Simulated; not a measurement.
# Light absorbed by a sheet of WO₂

A sheet of WO₂, a = 2.834 Å in the plane. Its cell was built from a single layer of WS₂, with all S replaced by O. The program computed the response with r²SCAN, for independent particles, on a mesh of 21 × 21 × 1 k-points, with Gaussian lines of 0.17 eV full width. The curve is for a free sheet in a vacuum, with light falling on it at a right angle.

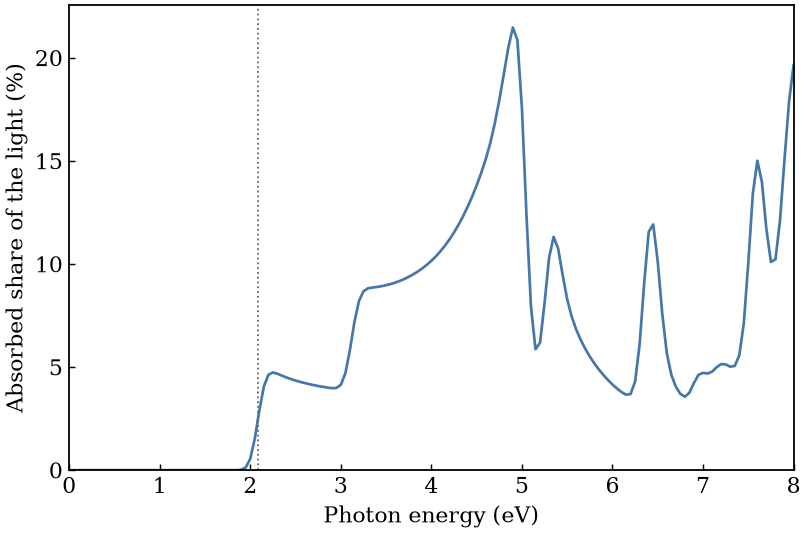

The dotted line marks the smallest vertical gap on the mesh, 2.09 eV. In the range drawn absorption is strongest at 4.9 eV, where the sheet takes up 21.5 % of the light. The first maximum lies at 2.3 eV with 4.7 %. At 3 eV it absorbs 4.1 %.

The attraction between electron and hole, which binds excitons especially strongly in sheets, is left out. Local fields are left out too. The smallest gap of all, 1.65 eV on the mesh, is indirect; the weak absorption that sets in there needs phonons and is missing here. Two errors of the gap work against each other: r²SCAN as a rule makes it too small, and leaving out spin–orbit coupling, which is sizeable for W, as a rule makes it too large. Whether the sheet is stable in this form isn't tested.

Cost of the run (SCF and optical response, r2SCAN, WO2, 3 atoms, k-mesh 11×11×1, cutoff 500 eV, dense mesh 21×21×1): 97 s of wall time on 4 threads of Arm Neoverse N1, shared host.
